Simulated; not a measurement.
## Co: single-point calculation

System: Co (2 atoms in the cell).
Method: DFT, PBE, PAW, plane waves, scalar-relativistic.

The structure derives from an entry of the Crystallography Open Database. It belongs to a series of runs on one base structure; here: opposed moments +- along z. Figures and captions count atoms from 1; the log counts them from 0 in places.

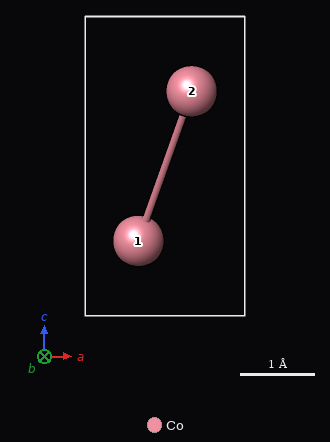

Figure 1. The structure (ball-and-stick view of the cell of the calculation, along the b axis; atoms are numbered from 1 in the order of the input).

The input:
```yaml
crystal:
  lattice:
    - [2.50739909, 0.0, 0.0]
    - [-1.25369955, 2.17147131, 0.0]
    - [0.0, 0.0, 4.0699]
  atoms:
    - { symbol: Co, position: [0.3333333, 0.6666667, 0.25], spin: 3.0, spin_axis: [0.0, 0.0, 3.0] }
    - { symbol: Co, position: [0.6666667, 0.3333333, 0.75], spin: 3.0, spin_axis: [0.0, 0.0, -3.0] }
hamiltonian:
  xc: pbe
  pseudopotentials: { kind: paw }
  noncollinear_xc: locally_collinear
basis:
  ecutwfc: 420
kpoints:
  mp_grid: { grid: [10, 10, 5] }
scf:
  occupations: { method: fermi_dirac, width: 0.1 }
  lower_state_search: "off"
  max_iter: 150
output:
  forces: true
  stress: true
  write_density: true
  write_potential: true
  elf: true
  volumetric_format: npy
magnetization:
  noncollinear: true
```

Hardware: 4 threads of Arm Neoverse V1, 24 GiB of memory available, shared host.

Run as:
```bash
dft run input.yaml --threads 4 --pin off --max-ram 9216MiB --backend cpu --events-out ev --progress --plain --runs-dir out
```

Log:
```
Engine: dft, aarch64-unknown-linux-gnu
Pseudopotentials: kind: paw
Pseudopotential: Co, paw, valence charge 17, recommended cutoff 420 eV (normal), Co.paw
Functional definition: PBE
  parameter kappa = 0.804
  parameter beta = 0.06672455060314922
  exchange = pbe_x(kappa = kappa, mu = beta*pi^2/3)
  correlation = pbe_c(beta = beta)
Crystal: 2 atoms, lattice volume = 22.160 Å³
Basis set: ecut = 420 eV, 415 PW (Γ), exchange–correlation on 36×36×60 points (8 copies of the dense FFT grid, shifted against one another)
Bands: 42, of which v1, the nominal top of the filled ones, is band 34 counted from 1 (33 counted from 0)
Symmetry: 24 space group operations + 24 with time reversal
Moments: of one size on atoms that these operations exchange, one fixing the others by the rotation that the starting moments gave each, and all in one plane where the starting moments lie in one or along one axis (crystal.symmetry.detect: false holds none)
k-points: 42 of 500
Non-local potential: Co, projectors of the file, l = 0: 3, l = 1: 2, l = 2: 3, l = 3: 1
PAW form: soft (Blöchl's): semilocal exchange-correlation on the pseudo side does not see the compensation charge
PAW one-centre angular grid: Co, 590 points (default); XC on 64 Gauss nodes
Initial density: superposition of atomic densities (chi_scale 0.1, normalization cell)
Starting moments: Σ|m| = 6 μB on 2 of 2 sites
Starting magnetic order: antiferromagnet; an inversion exchanges its spin sublattices: spin-degenerate at every k-point
Initial wavefunctions: pseudopotential atomic-orbital guess
Functional: x = pbe(κ = 0.804, μ = 0.2195149727645171), c = pbe(β = 0.06672455060314922)
iter 1 solved again at ethr=1.15e-3 eV; its pass at ethr=3.10e-3 eV (dr2=3.92e-1 eV) is discarded
SCF iter   1: F=—  HF=-10251.171713 eV  |F-HF|=—  |Δ(HF+E_count)|=         —  Δρ=2.28e-1  dr2=3.93e-1  dr2_m=2.65e0  ethr=1.15e-3  |M|=3.34e-17 ∫|m|=3.75e0 μB  |m|>n=0.0e0 m-floor=2.7e-3 τ_xc=0.0e0  β_m=0.30  ⟨swp⟩=1.0  Hψ=7461  notcnv=0
preconditioner: auto → none  [metal: Δε(μ)=0.020 eV  Ē_g=6.328 eV  σ=0.100 eV  W_gap=0.05  n_scr=8 (ndim 8)  ℏωp=33.5 eV  f_vac=0.000  D(μ)=3.29/eV (n_scr^D=42)  sad-step TF]
SCF iter   2: F=—  HF=-10251.409041 eV  |F-HF|=—  |Δ(HF+E_count)|=   2.37e-1  Δρ=1.85e-1  dr2=6.34e-2  dr2_m=1.73e0  ethr=1.15e-3  |M|=5.44e-16 ∫|m|=3.59e0 μB  |m|>n=0.0e0 m-floor=2.7e-3 τ_xc=0.0e0  β_m=0.30  ⟨swp⟩=2.5  Hψ=2520  notcnv=0
SCF iter   3: F=—  HF=-10251.561939 eV  |F-HF|=—  |Δ(HF+E_count)|=   1.53e-1  Δρ=1.52e-1  dr2=7.35e-3  dr2_m=1.17e0  ethr=1.87e-4  |M|=3.06e-16 ∫|m|=3.45e0 μB  |m|>n=0.0e0 m-floor=2.7e-3 τ_xc=0.0e0  β_m=0.30  ⟨swp⟩=2.4  Hψ=2790  notcnv=0  defer=4
SCF iter   4: F=—  HF=-10251.668457 eV  |F-HF|=—  |Δ(HF+E_count)|=   1.07e-1  Δρ=1.26e-1  dr2=1.15e-3  dr2_m=8.11e-1  ethr=2.16e-5  |M|=2.86e-16 ∫|m|=3.33e0 μB  |m|>n=0.0e0 m-floor=2.7e-3 τ_xc=0.0e0  β_m=0.30  ⟨swp⟩=2.0  Hψ=3542  notcnv=0  defer=12
SCF iter   5: F=—  HF=-10251.739039 eV  |F-HF|=—  |Δ(HF+E_count)|=   7.06e-2  Δρ=1.06e-1  dr2=1.07e-3  dr2_m=5.70e-1  ethr=3.39e-6  |M|=5.16e-17 ∫|m|=3.23e0 μB  |m|>n=0.0e0 m-floor=2.7e-3 τ_xc=0.0e0  β_m=0.30  ⟨swp⟩=2.0  Hψ=3314  notcnv=0  defer=12
SCF iter   6: F=—  HF=-10251.783537 eV  |F-HF|=—  |Δ(HF+E_count)|=   4.45e-2  Δρ=8.97e-2  dr2=5.88e-4  dr2_m=4.09e-1  ethr=3.15e-6  |M|=1.32e-16 ∫|m|=3.13e0 μB  |m|>n=0.0e0 m-floor=2.7e-3 τ_xc=0.0e0  β_m=0.30  ⟨swp⟩=2.0  Hψ=3348  notcnv=0  defer=12
SCF iter   7: F=—  HF=-10251.813549 eV  |F-HF|=—  |Δ(HF+E_count)|=   3.00e-2  Δρ=7.66e-2  dr2=1.59e-4  dr2_m=2.98e-1  ethr=1.73e-6  |M|=1.49e-16 ∫|m|=3.05e0 μB  |m|>n=0.0e0 m-floor=2.7e-3 τ_xc=0.0e0  β_m=0.30  ⟨swp⟩=2.0  Hψ=3336  notcnv=0  defer=12
SCF iter   8: F=—  HF=-10251.834039 eV  |F-HF|=—  |Δ(HF+E_count)|=   2.05e-2  Δρ=6.63e-2  dr2=4.29e-5  dr2_m=2.23e-1  ethr=4.67e-7  |M|=3.80e-16 ∫|m|=2.97e0 μB  |m|>n=0.0e0 m-floor=2.7e-3 τ_xc=0.0e0  β_m=0.30  ⟨swp⟩=2.2  Hψ=3388  notcnv=0  defer=12
Mixer restart at iter 8: flushing history
spin-set hold released at iteration 8 (site moments contracting): the magnetisation degrees of freedom join the quasi-Newton model from the next iteration; the mixer history was flushed
SCF iter   9: F=—  HF=-10251.848811 eV  |F-HF|=—  |Δ(HF+E_count)|=   1.48e-2  Δρ=5.77e-2  dr2=3.50e-5  dr2_m=1.69e-1  ethr=1.26e-7  |M|=3.74e-16 ∫|m|=2.90e0 μB  |m|>n=0.0e0 m-floor=2.7e-3 τ_xc=0.0e0  β_m=0.33  ⟨swp⟩=2.6  Hψ=3566  notcnv=0  defer=12
SCF iter  10: F=—  HF=-10251.882856 eV  |F-HF|=—  |Δ(HF+E_count)|=   3.40e-2  Δρ=3.27e-2  dr2=1.28e-3  dr2_m=5.42e-2  ethr=1.03e-7  |M|=1.69e-16 ∫|m|=2.65e0 μB  |m|>n=0.0e0 m-floor=2.7e-3 τ_xc=0.0e0  β_m=0.58  ⟨swp⟩=3.3  Hψ=5107  notcnv=0  defer=12
SCF iter  11: F=—  HF=-10251.901936 eV  |F-HF|=—  |Δ(HF+E_count)|=   1.91e-2  Δρ=8.66e-3  dr2=7.79e-3  dr2_m=3.81e-3  ethr=1.03e-7  |M|=2.62e-16 ∫|m|=2.29e0 μB  |m|>n=0.0e0 m-floor=2.7e-3 τ_xc=0.0e0  β_m=0.51  ⟨swp⟩=3.7  Hψ=5453  notcnv=0  defer=12
SCF iter  12: F=—  HF=-10251.901688 eV  |F-HF|=—  |Δ(HF+E_count)|=   2.48e-4  Δρ=6.13e-3  dr2=2.23e-4  dr2_m=1.91e-3  ethr=1.03e-7  |M|=1.06e-17 ∫|m|=2.22e0 μB  |m|>n=0.0e0 m-floor=2.7e-3 τ_xc=0.0e0  β_m=0.75  ⟨swp⟩=3.2  Hψ=4510  notcnv=0  defer=12
SCF iter  13: F=—  HF=-10251.903126 eV  |F-HF|=—  |Δ(HF+E_count)|=   1.44e-3  Δρ=2.86e-3  dr2=1.66e-5  dr2_m=4.17e-4  ethr=1.03e-7  |M|=7.76e-17 ∫|m|=1.96e0 μB  |m|>n=0.0e0 m-floor=2.7e-3 τ_xc=0.0e0  β_m=0.88  ⟨swp⟩=3.2  Hψ=4256  notcnv=0  defer=12
SCF iter  14: F=—  HF=-10251.903351 eV  |F-HF|=—  |Δ(HF+E_count)|=   2.25e-4  Δρ=1.51e-3  dr2=8.88e-6  dr2_m=1.15e-4  ethr=4.87e-8  |M|=1.38e-16 ∫|m|=1.99e0 μB  |m|>n=0.0e0 m-floor=2.7e-3 τ_xc=0.0e0  β_m=0.94  ⟨swp⟩=2.2  Hψ=3326  notcnv=0  defer=12
SCF iter  15: F=—  HF=-10251.903433 eV  |F-HF|=—  |Δ(HF+E_count)|=   8.17e-5  Δρ=5.78e-4  dr2=1.63e-5  dr2_m=1.51e-5  ethr=2.61e-8  |M|=1.36e-16 ∫|m|=2.02e0 μB  |m|>n=0.0e0 m-floor=2.7e-3 τ_xc=0.0e0  β_m=0.80  ⟨swp⟩=2.1  Hψ=3326  notcnv=0  defer=12
SCF iter  16: F=—  HF=-10251.903439 eV  |F-HF|=—  |Δ(HF+E_count)|=   6.49e-6  Δρ=1.99e-4  dr2=1.21e-7  dr2_m=2.02e-6  ethr=2.61e-8  |M|=1.31e-16 ∫|m|=2.03e0 μB  |m|>n=0.0e0 m-floor=2.7e-3 τ_xc=0.0e0  β_m=0.90  ⟨swp⟩=2.0  Hψ=2822  notcnv=0  defer=12
iter 17 did not close the SCF: its close was put off for a magnetic moment that had not settled (scf_convergence_deferred on its scf_iter line)
SCF iter  17: F=-10251.903443 eV  HF=-10251.903443 eV  |F-HF|=3.17e-8  |Δ(HF+E_count)|=   3.29e-6  Δρ=3.46e-5  dr2=2.02e-8  dr2_m=6.07e-8  ethr=2.94e-10  |M|=1.19e-16 ∫|m|=2.03e0 μB  |m|>n=0.0e0 m-floor=2.7e-3 τ_xc=0.0e0  β_m=0.95  ⟨swp⟩=10.4  Hψ=13057  notcnv=0
iter 18 did not close the SCF: its close was put off for a magnetic moment that had not settled (scf_convergence_deferred on its scf_iter line)
SCF iter  18: F=-10251.903443 eV  HF=-10251.903443 eV  |F-HF|=1.01e-9  |Δ(HF+E_count)|=   1.14e-7  Δρ=1.74e-5  dr2=1.45e-9  dr2_m=1.55e-8  ethr=5.95e-11  |M|=1.94e-16 ∫|m|=2.03e0 μB  |m|>n=0.0e0 m-floor=2.7e-3 τ_xc=0.0e0  β_m=0.98  ⟨swp⟩=5.1  Hψ=10690  notcnv=0
SCF iter  19: F=-10251.903443 eV  HF=-10251.903443 eV  |F-HF|=1.60e-10  |Δ(HF+E_count)|=   1.34e-8  Δρ=2.18e-6  dr2=2.33e-10  dr2_m=2.41e-10  ethr=4.27e-12  |M|=3.63e-16 ∫|m|=2.03e0 μB  |m|>n=0.0e0 m-floor=2.7e-3 τ_xc=0.0e0  ⟨swp⟩=4.8  Hψ=10438  notcnv=0
SCF 1 converged in 19 iterations: F = -10251.903443 eV  dr2 = 2.33e-10
  greatest PAW one-centre occupation: 1.000 electrons in one spin orbital (limit 2), on the Co atom at site 1 (counted from 0), in its partial waves of l = 0
```

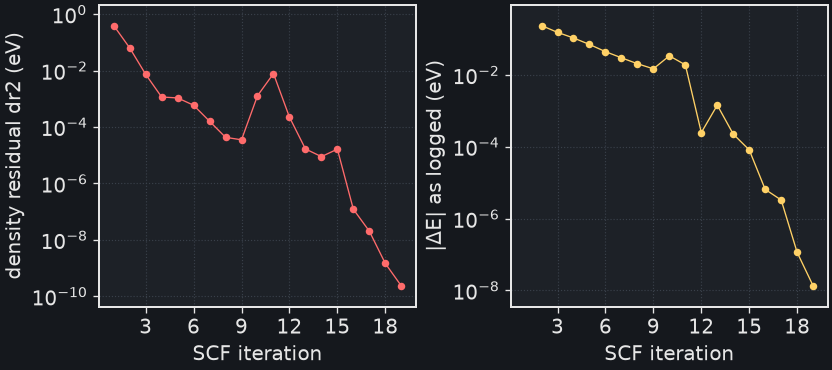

Figure 2. Convergence of the self-consistent field: density residual dr2 and size of the energy change against the SCF iteration. The residual falls unevenly and jumps up by a factor of two or more 2 times on the way down.

```
SCF converged after 19 iterations
Stability not checked: this state was not tested for a lower state beside it, because this non-collinear magnet's GGA is evaluated by the locally collinear projection, under which the energy is not smooth in the magnetisation (locally_collinear_gga; see scf.lower_state_search)
Magnetization: |M| = 0.0000 μB,  M = (+0.0000, +0.0000, +0.0000) μB
Absolute magnetization: 2.0310 μB (∫|m|, with the PAW one-centre terms)
Moment direction: held on its axis by an average over the rotations of spin about it
  site 0: m = (+0.0000, +0.0000, +0.9918) μB, |m| = 0.9918 μB  (R = 1.03 Å)
  site 1: m = (+0.0000, +0.0000, -0.9918) μB, |m| = 0.9918 μB  (R = 1.03 Å)
Free energy (F): -10251.903443 eV
Harris-Foulkes:  -10251.903443 eV  (|F-HF|=1.60e-10)
Internal energy: -10251.733322 eV  (E = F + TS)
E sigma→0 (E₀):  -10251.818382 eV
Entropy (-TS):   -0.170120 eV (-85.060 meV/atom)
Fermi energy:    18.214154 eV
--- Per-component energies (eV) ---
  E_band       = -503.124685
  E_kinetic    = 906.293154
  E_local      = -5723.083547  (includes V_loc(G=0)·N_el)
  E_nonlocal   = 907.056751
  E_hartree    = 2395.737260
  E_xc         = -317.574132
  E_vxc        = -409.786117  (∫ρ·V_xc dr)
  E_paw        = -3028.887255  (= ΣΔE_a)
  E_vpaw       = -975.081058  (= ΣTr[D̂ρ^β])
  E_aug_tail   = 0.000160  (compensation charges beyond the density's cutoff)
  E_ewald      = -5391.275713
  E_smearing   = -0.170120  (= −TS)
  E_closure    = 0.000000  (closes the sum)
  Σ components = -10251.903443   (vs F -10251.903443, Δ=0.00e0)
--- Forces (eV/Å), atoms counted from 1 ---
  atom   1  Co     0.00000000     0.00000000    -0.00000000
  atom   2  Co    -0.00000000    -0.00000000     0.00000000
  max |Σ_I F_I| component: 4.63e-18 eV/Å
--- Stress (GPa, compression-positive) ---
       -9.829076       0.000000       0.000000
       -0.000000      -9.829076      -0.000000
        0.000000      -0.000000      -8.670425
  P = ⅓ Tr σ = -9.4429 GPa (-94.429 kbar)
--- Band table (eV; the first three rows and the last of 42) ---
  k-point 0: bands = ["-77.4286", "-77.4286", "-76.2617", "-76.2617", "-40.7284", "-40.7284", "-40.5576", "-40.5576", "-40.5576", "-40.5576", "-39.6344", "-39.6344", "-39.3667", "-39.3667", "-39.3667", "-39.3667", "9.3136", "9.3136", "13.5462", "13.5462", "16.1043", "16.1043", "16.1043", "16.1043", "16.3781", "16.3781", "16.8997", "16.8997", "16.8997", "16.8997", "17.1531", "17.1531", "17.1531", "17.1531", "17.9638", "17.9638", "18.4690", "18.4690", "18.4690", "18.4690", "24.7617", "24.7617"]
  k-point 1: bands = ["-77.4285", "-77.4285", "-76.2619", "-76.2619", "-40.7209", "-40.7209", "-40.5574", "-40.5574", "-40.5574", "-40.5574", "-39.6427", "-39.6427", "-39.3668", "-39.3668", "-39.3668", "-39.3668", "9.7072", "9.7072", "13.3387", "13.3387", "16.0587", "16.0587", "16.0587", "16.0587", "16.1981", "16.1981", "16.7566", "16.7566", "16.7566", "16.7566", "16.9906", "16.9906", "17.3671", "17.3671", "17.3671", "17.3671", "18.4557", "18.4557", "18.4557", "18.4557", "26.7104", "26.7104"]
  k-point 2: bands = ["-77.4283", "-77.4283", "-76.2624", "-76.2624", "-40.7087", "-40.7087", "-40.5572", "-40.5572", "-40.5572", "-40.5572", "-39.6564", "-39.6564", "-39.3671", "-39.3671", "-39.3671", "-39.3671", "10.8172", "10.8172", "12.3248", "12.3248", "15.6692", "15.6692", "16.0099", "16.0099", "16.0099", "16.0099", "16.3476", "16.3476", "16.5925", "16.5925", "16.5925", "16.5925", "17.6603", "17.6603", "17.6603", "17.6603", "18.3945", "18.3945", "18.3945", "18.3945", "30.6864", "30.6864"]
  k-point 41: bands = ["-77.3921", "-77.3921", "-76.2252", "-76.2252", "-40.7375", "-40.7375", "-40.6932", "-40.6932", "-40.6787", "-40.6787", "-39.6165", "-39.6165", "-39.5478", "-39.5478", "-39.5046", "-39.5046", "14.5672", "14.5672", "14.8368", "14.8368", "15.1259", "15.1259", "15.3176", "15.3176", "15.6134", "15.6134", "16.2752", "16.2752", "17.1284", "17.1284", "17.4262", "17.4262", "18.1806", "18.1806", "18.4880", "18.4880", "22.6432", "22.6432", "23.6561", "23.6561", "25.8660", "25.8660"]
```

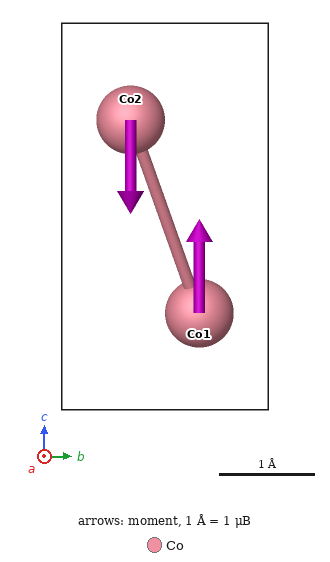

Figure 3. Magnetic moments of the sites as pink arrows (ball-and-stick view of the cell of the calculation, along the a axis; atoms are numbered from 1 in the order of the input); small moments hardly show. Site moments: Co1, Co2 (0.99 μB). They are counted near the atoms and needn't add up to the moment of the cell.

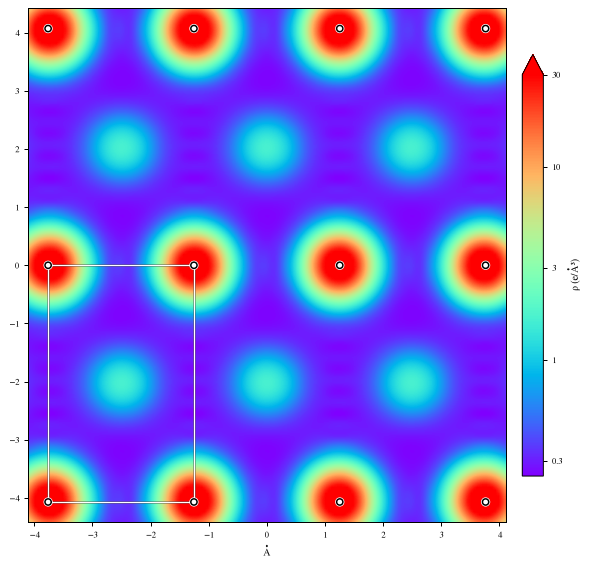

Figure 4. Valence pseudo-density on the (100) plane of the calculation cell. Circles mark the nuclei in the plane (Co). Atoms in the plane: Co. Co–Co (2.51 Å): ρ is about 0.35 e/Å³ halfway. Away from the nuclei the density in this plane falls to 0.25 e/Å³ at its lowest. Core electrons are frozen (PAW), so the fields are smoothed inside the atomic spheres.

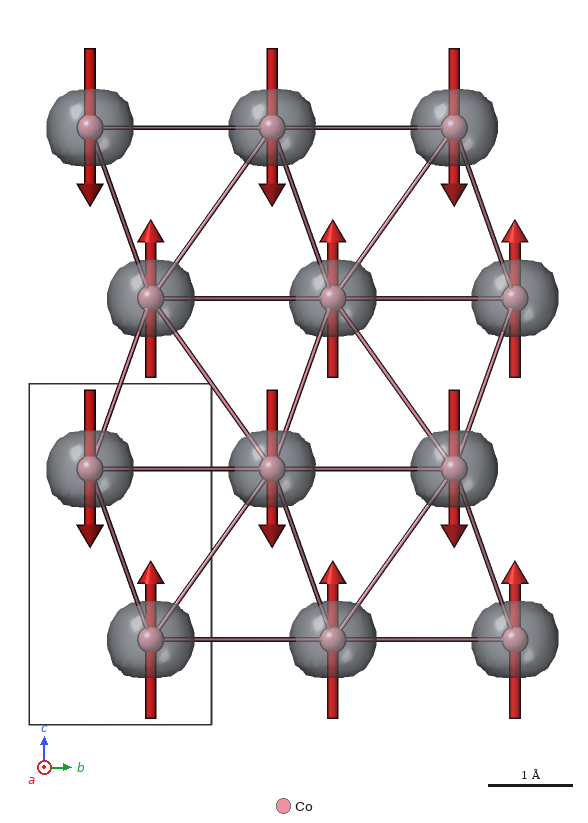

Figure 5. Isosurface of the size of the magnetisation density at 0.4 e/Å³ (grey), with the spin moments of the magnetic sites as arrows; seen along the a axis. The outline is the calculation cell. Spin moments: Co 1.0 μB.

Summary:

| quantity | value |
| --- | --- |
| outcome | converged |
| space group (tolerance 0.01 Å) | P6₃/mmc (194) |
| electrons treated | 34 |
| free energy | −10251.9034 eV |
| Fermi energy | 18.214 eV |
| net moment of the cell | 0.00 μB |
| integrated absolute moment | 2.03 μB |
| pressure | −9.44 GPa |
| largest force (length of the vector) | under 0.001 eV/Å |
| wall time | 8 s (CPU time 31 s) |
| peak memory | 0.36 GiB |

Notes:

The cell is under a tension of 9.4 GPa at this level, so it is not at its equilibrium volume.
